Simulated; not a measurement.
Molecular dynamics, with input and output: C2H5GaO2 (part 1 of 2)

- system: C2H5GaO2
- method: RKS PBE-d3bj/def2-SVP

The geometry comes from this level: PBE0-D4/def2-TZVP. Figures and captions count atoms from 1; the log counts them from 0 in places.

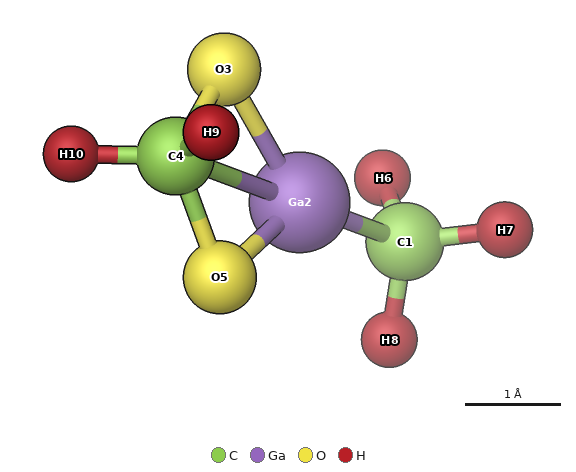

**Figure 1.** The starting structure (ball-and-stick view, seen at a tilt; atoms are numbered from 1 in the order of the input). Sticks mark near contacts. Bond lengths as drawn: C–Ga 1.93 to 2.28 Å, C–H 1.09 to 1.10 Å, C–O 1.42 Å and Ga–O 1.82 Å.

### Input file
```yaml
crystal:
  periodic: [false, false, false]
  atoms:
    - {symbol: C, position_ang: [-1.943874, -0.744296, -0.499595]}
    - {symbol: Ga, position_ang: [-0.190847, -0.075328, -0.051663]}
    - {symbol: O, position_ang: [1.251919, -0.444805, 0.990877]}
    - {symbol: C, position_ang: [1.877249, 0.717823, 0.480542]}
    - {symbol: O, position_ang: [0.953605, 1.285773, -0.429116]}
    - {symbol: H, position_ang: [-1.945082, -1.834371, -0.476159]}
    - {symbol: H, position_ang: [-2.675006, -0.377757, 0.222535]}
    - {symbol: H, position_ang: [-2.231043, -0.403585, -1.494583]}
    - {symbol: H, position_ang: [2.093814, 1.423005, 1.294494]}
    - {symbol: H, position_ang: [2.809265, 0.453533, -0.037332]}
basis:
  gaussian: {orbitals: def2-SVP}
hamiltonian: {xc: {name: PBE}, dispersion: d3bj}
md: {timestep: 0.5 fs, n_steps: 20, ensemble: nvt_nose_hoover, temperature: 1500, initial_velocities: maxwell_boltzmann, seed: 672}
```

Launch command:
```bash
dft run in.yaml --threads 4 --pin off --events-out ev --progress --plain --max-ram 10444MiB
```

### Log
```
Functional definition: PBE
  name "PBE"
  cite "Perdew, Burke & Ernzerhof, Phys. Rev. Lett. 77, 3865 (1996) doi:10.1103/PhysRevLett.77.3865"
  parent pbe
  parameter kappa = 0.804
  parameter beta = 0.06672455060314922
  exchange = pbe_x(kappa = kappa, mu = beta*pi^2/3)
  correlation = pbe_c(beta = beta)
1247 factors; their error is unknown
mean field evaluation 1: about -58585.4657 eV, gradient 8.9e1 eV
mean field evaluation 2: about -58528.9711 eV, gradient 1.8e2 eV
mean field evaluation 4: about -58601.1644 eV, gradient 1.5e1 eV
mean field evaluation 8: about -58601.6868 eV, gradient 3.8e-1 eV
mean field evaluation 16: about -58601.6342 eV, gradient 4.1e-5 eV
mean field -58601.63418491 eV, -2153.5703346810 hartree, gradient 4.1e-5 eV, S^2 0.000000; 0 other end points of the search recorded, 0 dependent functions left out
the calculation of the forces begins
reference -58601.63422393 eV, -2153.5703361151 hartree; 32, 32 occupied and 81, 81 virtual orbitals, 1247 factors
md step     0: t =     0.00 fs  T =  1500.0 K  F+E_penalty+E_count = -58601.79585177 eV  E_kin = 1.551120 eV  conserved = -58600.24473178 eV  (27 SCF iters)
these checks for a lower state are left out or cut short: starts, cluster_reference, orbital_swaps, neighbouring_geometries, increment
1247 factors; their error is unknown
mean field -58601.62814201 eV, -2153.5701126086 hartree, gradient 1.7e-5 eV, S^2 0.000000; 0 other end points of the search recorded, 0 dependent functions left out
[... from here on the field's lines of each further geometry are left out, up to the last ...]
md step     1: t =     0.50 fs  T =  1494.3 K  F+E_penalty+E_count = -58601.78954380 eV  E_kin = 1.545272 eV  conserved = -58600.24427221 eV  (31 SCF iters)
md step     2: t =     1.00 fs  T =  1420.7 K  F+E_penalty+E_count = -58601.71187202 eV  E_kin = 1.469095 eV  conserved = -58600.24277748 eV  (32 SCF iters)
md step     3: t =     1.50 fs  T =  1299.0 K  F+E_penalty+E_count = -58601.58426861 eV  E_kin = 1.343301 eV  conserved = -58600.24097307 eV  (31 SCF iters)
md step     4: t =     2.00 fs  T =  1155.1 K  F+E_penalty+E_count = -58601.43378809 eV  E_kin = 1.194424 eV  conserved = -58600.23938179 eV  (32 SCF iters)
md step     5: t =     2.50 fs  T =  1012.2 K  F+E_penalty+E_count = -58601.28493912 eV  E_kin = 1.046740 eV  conserved = -58600.23824124 eV  (32 SCF iters)
md step     6: t =     3.00 fs  T =   888.0 K  F+E_penalty+E_count = -58601.15571044 eV  E_kin = 0.918234 eV  conserved = -58600.23755542 eV  (32 SCF iters)
md step     7: t =     3.50 fs  T =   793.0 K  F+E_penalty+E_count = -58601.05716032 eV  E_kin = 0.820076 eV  conserved = -58600.23721328 eV  (32 SCF iters)
md step     8: t =     4.00 fs  T =   733.0 K  F+E_penalty+E_count = -58600.99486286 eV  E_kin = 0.757948 eV  conserved = -58600.23710851 eV  (32 SCF iters)
md step     9: t =     4.50 fs  T =   709.3 K  F+E_penalty+E_count = -58600.97042846 eV  E_kin = 0.733493 eV  conserved = -58600.23720826 eV  (32 SCF iters)
md step    10: t =     5.00 fs  T =   720.3 K  F+E_penalty+E_count = -58600.98203104 eV  E_kin = 0.744841 eV  conserved = -58600.23756116 eV  (32 SCF iters)
md step    11: t =     5.50 fs  T =   760.1 K  F+E_penalty+E_count = -58601.02381216 eV  E_kin = 0.786050 eV  conserved = -58600.23825509 eV  (30 SCF iters)
md step    12: t =     6.00 fs  T =   818.2 K  F+E_penalty+E_count = -58601.08476372 eV  E_kin = 0.846053 eV  conserved = -58600.23935472 eV  (31 SCF iters)
md step    13: t =     6.50 fs  T =   878.2 K  F+E_penalty+E_count = -58601.14809257 eV  E_kin = 0.908103 eV  conserved = -58600.24081432 eV  (30 SCF iters)
md step    14: t =     7.00 fs  T =   919.7 K  F+E_penalty+E_count = -58601.19240806 eV  E_kin = 0.951076 eV  conserved = -58600.24236860 eV  (31 SCF iters)
md step    15: t =     7.50 fs  T =   922.7 K  F+E_penalty+E_count = -58601.19631706 eV  E_kin = 0.954150 eV  conserved = -58600.24343898 eV  (30 SCF iters)
md step    16: t =     8.00 fs  T =   876.0 K  F+E_penalty+E_count = -58601.14753487 eV  E_kin = 0.905855 eV  conserved = -58600.24319878 eV  (32 SCF iters)
md step    17: t =     8.50 fs  T =   788.8 K  F+E_penalty+E_count = -58601.05492050 eV  E_kin = 0.815642 eV  conserved = -58600.24104512 eV  (29 SCF iters)
md step    18: t =     9.00 fs  T =   696.7 K  F+E_penalty+E_count = -58600.95591726 eV  E_kin = 0.720438 eV  conserved = -58600.23748477 eV  (31 SCF iters)
md step    19: t =     9.50 fs  T =   652.3 K  F+E_penalty+E_count = -58600.90690035 eV  E_kin = 0.674552 eV  conserved = -58600.23458926 eV  (30 SCF iters)
the calculation of the forces begins
reference -58600.79223558 eV, -2153.5393936139 hartree; 32, 32 occupied and 81, 81 virtual orbitals, 1247 factors
1247 factors; their error is unknown
mean field evaluation 192: about -58600.7922 eV, gradient 3.4e-2 eV
mean field -58600.79219666 eV, -2153.5393921836 hartree, gradient 2.3e-5 eV, S^2 0.000000; 1 other end points of the search recorded, 0 dependent functions left out
the calculation of the forces begins
reference -58600.79223558 eV, -2153.5393936140 hartree; 32, 32 occupied and 81, 81 virtual orbitals, 1247 factors
md step    20: t =    10.00 fs  T =   695.8 K  F+E_penalty+E_count = -58600.95175142 eV  E_kin = 0.719564 eV  conserved = -58600.23468426 eV  (29 SCF iters)
```

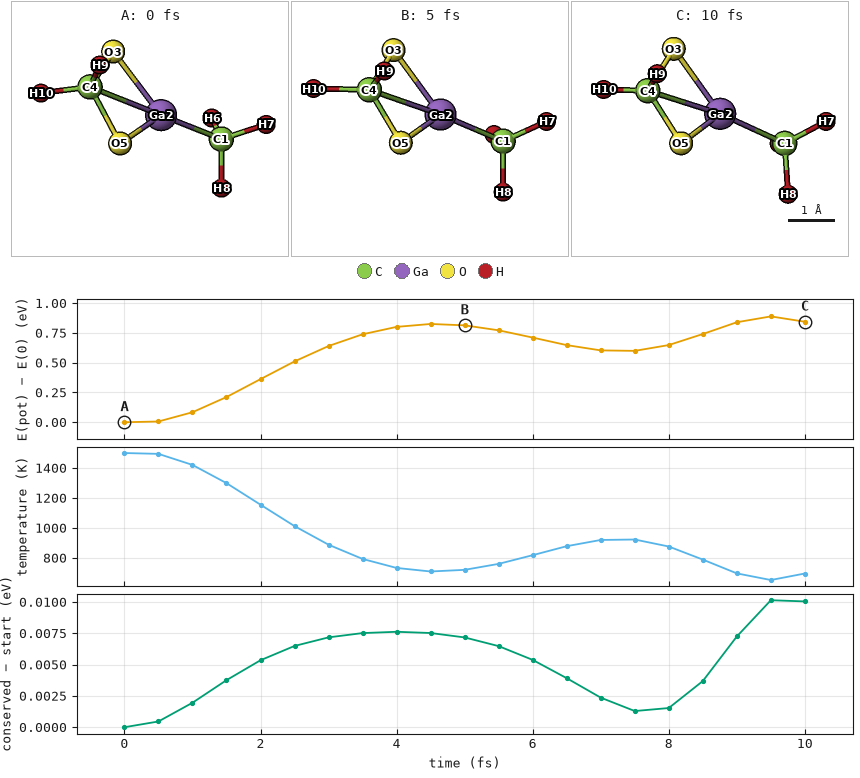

**Figure 2.** Frames of the molecular dynamics (ball-and-stick, seen at a tilt) above the curves, on which the letters mark them. The trajectory kept here has 21 frames over 10 fs. The temperature starts at 1500 K, ranges from 652 to 1500 K and averages 794 K over the second half. The potential energy ends 0.844 eV above its first value. The conserved quantity stays within 0.01 eV. After an unweighted best fit of the last frame on the first, the root-mean-square displacement is 0.19 Å, and H6 has moved furthest (0.39 Å).

```
Total energy: -58600.95179034 eV, -2153.5452571433 hartree
Atom 0 at    -2.049297    -0.735740    -0.565533 Å, force     1.372987     4.099356    -0.226262 eV/Å
Atom 1 at    -0.172852    -0.106447    -0.036117 Å, force    -1.129959    -0.837878    -0.341257 eV/Å
Atom 2 at     1.267153    -0.419713     1.062744 Å, force     0.184248     0.844698    -0.529047 eV/Å
Atom 3 at     1.909447     0.767444     0.387984 Å, force    -4.505652     0.158309     3.072975 eV/Å
Atom 4 at     0.942594     1.325280    -0.417103 Å, force    -0.533311    -0.179354    -1.576948 eV/Å
Atom 5 at    -2.257872    -1.672802    -0.936675 Å, force    -0.129420    -3.247523    -0.375761 eV/Å
Atom 6 at    -2.663220    -0.417609     0.283912 Å, force    -0.462141    -0.140237     0.161477 eV/Å
Atom 7 at    -2.320415    -0.107528    -1.477614 Å, force     0.225790     0.035420     0.902293 eV/Å
Atom 8 at     2.112099     1.532446     1.103364 Å, force     0.845178     0.832853     1.553344 eV/Å
Atom 9 at     2.742174     0.360247     0.017924 Å, force     4.132280    -1.565643    -2.640814 eV/Å
Dipole moment:    -0.476919    -0.156761    -0.198782 e Å
```

### Trajectory as extended XYZ (Å, eV, eV/Å), 21 frames, from step=0 to step=20
```
10
Properties=species:S:1:pos:R:3:forces:R:3 step=0 time_fs=0.0 energy=-58601.79585 temperature=1500.0
C    -1.9439   -0.7443   -0.4996    0.2269   0.0937   0.0723
Ga   -0.1908   -0.0753   -0.0517   -0.6660  -0.2597  -0.1790
O     1.2519   -0.4448    0.9909    0.3407  -0.4553   0.5132
C     1.8772    0.7178    0.4805   -0.3387  -0.1291  -0.0850
O     0.9536    1.2858   -0.4291    0.1517   0.6432  -0.3879
H    -1.9451   -1.8344   -0.4762    0.0187  -0.5616   0.0117
H    -2.6750   -0.3778    0.2225   -0.3639   0.1950   0.3755
H    -2.2310   -0.4036   -1.4946   -0.1295   0.1816  -0.5168
H     2.0938    1.4230    1.2945    0.1872   0.4082   0.4578
H     2.8093    0.4535   -0.0373    0.5728  -0.1159  -0.2619
10
Properties=species:S:1:pos:R:3:forces:R:3 step=1 time_fs=0.5 energy=-58601.78954 temperature=1494.3
C    -1.9498   -0.7413   -0.5023    0.4527  -0.7785   0.2972
Ga   -0.1896   -0.0766   -0.0508   -0.7479  -0.3816  -0.1954
O     1.2523   -0.4439    0.9944    0.3381  -0.3209   0.4417
C     1.8761    0.7215    0.4735    0.5069  -0.2763  -0.0225
O     0.9533    1.2871   -0.4265    0.1266   0.6171  -0.5568
H    -1.9684   -1.8538   -0.5196    0.0712   0.1772   0.1623
H    -2.6682   -0.3745    0.2295   -0.4420   0.1569   0.3898
H    -2.2313   -0.4043   -1.4877   -0.2585   0.4409  -0.8735
H     2.0795    1.4450    1.2921    0.2546   0.0860   0.1569
H     2.8381    0.4231   -0.0465   -0.3017   0.2793   0.2003
10
Properties=species:S:1:pos:R:3:forces:R:3 step=2 time_fs=1.0 energy=-58601.71187 temperature=1420.7
C    -1.9556   -0.7386   -0.5050    0.6030  -1.5332   0.4632
Ga   -0.1884   -0.0779   -0.0499   -0.8238  -0.4972  -0.2111
O     1.2526   -0.4431    0.9981    0.3397  -0.1873   0.3630
C     1.8750    0.7252    0.4665    1.1695  -0.3877   0.1496
O     0.9531    1.2885   -0.4240    0.0944   0.5918  -0.7251
H    -1.9915   -1.8729   -0.5627    0.1366   0.8394   0.3461
H    -2.6625   -0.3709    0.2375   -0.4814   0.1010   0.3624
H    -2.2322   -0.4040   -1.4829   -0.3666   0.6711  -1.1626
H     2.0658    1.4672    1.2900    0.3263  -0.2335  -0.1278
H     2.8663    0.3934   -0.0551   -0.9976   0.6356   0.5423
10
Properties=species:S:1:pos:R:3:forces:R:3 step=3 time_fs=1.5 energy=-58601.58427 temperature=1299.0
C    -1.9613   -0.7361   -0.5076    0.6709  -2.1086   0.5389
Ga   -0.1872   -0.0792   -0.0491   -0.8928  -0.6049  -0.2257
O     1.2531   -0.4422    1.0018    0.3436  -0.0581   0.2797
C     1.8741    0.7287    0.4595    1.6502  -0.4680   0.3972
O     0.9529    1.2901   -0.4216    0.0545   0.5675  -0.8919
H    -2.0144   -1.8899   -0.6050    0.2089   1.3800   0.5466
H    -2.6579   -0.3671    0.2463   -0.4826   0.0293   0.2922
H    -2.2340   -0.4021   -1.4809   -0.4401   0.8532  -1.3354
H     2.0529    1.4889    1.2877    0.4030  -0.5281  -0.3746
H     2.8920    0.3652   -0.0624   -1.5157   0.9377   0.7730
10
Properties=species:S:1:pos:R:3:forces:R:3 step=4 time_fs=2.0 energy=-58601.43379 temperature=1155.1
C    -1.9668   -0.7340   -0.5100    0.6585  -2.4826   0.5012
Ga   -0.1861   -0.0806   -0.0482   -0.9543  -0.7030  -0.2389
O     1.2535   -0.4414    1.0055    0.3473   0.0638   0.1947
C     1.8736    0.7322    0.4525    1.9773  -0.5280   0.6829
O     0.9527    1.2917   -0.4194    0.0064   0.5442  -1.0561
H    -2.0367   -1.9036   -0.6460    0.2823   1.7864   0.7481
H    -2.6544   -0.3632    0.2558   -0.4506  -0.0546   0.1833
H    -2.2369   -0.3981   -1.4820   -0.4693   0.9738  -1.3575
H     2.0409    1.5093    1.2844    0.4837  -0.7835  -0.5709
H     2.9142    0.3392   -0.0679   -1.8812   1.1835   0.9132
10
Properties=species:S:1:pos:R:3:forces:R:3 step=5 time_fs=2.5 energy=-58601.28494 temperature=1012.2
C    -1.9722   -0.7325   -0.5124    0.5766  -2.6612   0.3439
Ga   -0.1850   -0.0820   -0.0474   -1.0082  -0.7902  -0.2508
O     1.2541   -0.4406    1.0093    0.3488   0.1759   0.1107
C     1.8735    0.7356    0.4458    2.1852  -0.5787   0.9759
O     0.9524    1.2934   -0.4173   -0.0501   0.5211  -1.2163
H    -2.0583   -1.9131   -0.6852    0.3523   2.0646   0.9388
H    -2.6521   -0.3594    0.2657   -0.3934  -0.1456   0.0447
H    -2.2408   -0.3918   -1.4864   -0.4520   1.0280  -1.2198
H     2.0301    1.5278    1.2798    0.5662  -0.9916  -0.7114
H     2.9318    0.3161   -0.0712   -2.1254   1.3778   0.9845
```

The run behind this (10 atoms in its input) took 21 s (wall time) on 4 threads of Arm Neoverse V2. The host was shared, and the program was a development build.
